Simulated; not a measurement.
# Charge states of H_i in ZnSe

An H interstitial, placed behind a Se atom, on its antibonding side (H_i) in ZnSe (F4̄3m), in a supercell of 54 atoms, by PBEsol, at geometries from r²SCAN. Formation energies are given with chemical potentials of the pure elements. Each straight piece belongs to one charge state, whose charge is the slope; dots mark the transition levels.

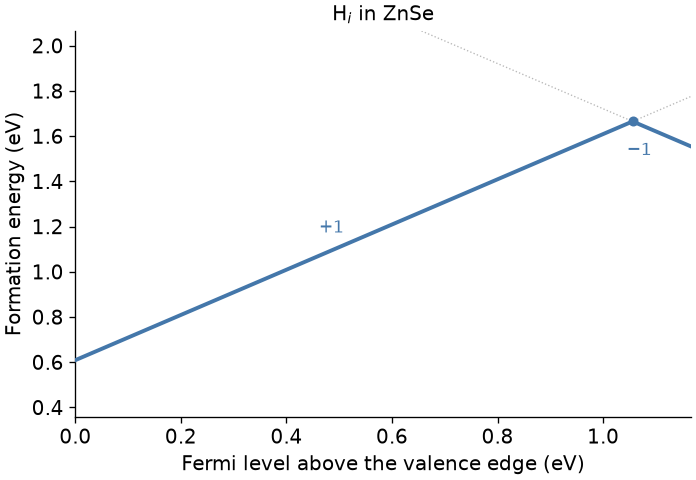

**Which charge state is the lowest with the Fermi level 0.9 eV above the valence edge, and what does the defect cost there?** +1, at 1.51 eV.

**Where is the level ε(+1/−1)?** 1.06 eV above the valence edge, which is 0.11 eV below the conduction edge.

Levels within about 0.2 eV of a band edge can't be told from shallow ones in a cell of 54 atoms. Charge states from +1 to −1 were run. Only this site was run; in some charge states another one may be lower. The corrections for finite cell size reach 0.18 eV. The gap of 1.17 eV is that of PBEsol, which is as a rule too small; with a hybrid functional levels can move by several tenths of an eV too. The chemical potential of H is that of the pure element; where a compound with the host's elements holds it more firmly, the true limit is lower, which raises all these energies alike and leaves the levels alone.

Unless a measurement is named, the values are calculated.

Wall times in the study that this comes from, which may hold more runs than are used here, all on 4 threads of Arm Neoverse V2, shared host:

| run | level | formula | atoms | charge | k-mesh | cutoff | wall time |
| --- | --- | --- | --- | --- | --- | --- | --- |
| SCF | PBEsol | Zn27HSe27 | 55 | -1 | 2×2×2 | 420 eV | 4.6 min |
| SCF and fields at the nuclei | PBEsol, spin-polarised | Zn27HSe27 | 55 | 0 | 2×2×2 | 420 eV | 9.1 min |
| SCF | PBEsol | Zn27HSe27 | 55 | +1 | 2×2×2 | 420 eV | 4.8 min |
| SCF and bands | PBEsol | ZnSe | 2 | 0 | 6×6×6 | 420 eV | 2.1 s |
| place-levels (post-processing) | PBEsol | Zn27HSe27 | 55 | 0 | – | – | 0.17 s |

Each time is that of one step. Some steps read the files of earlier runs, which need not all be listed here.
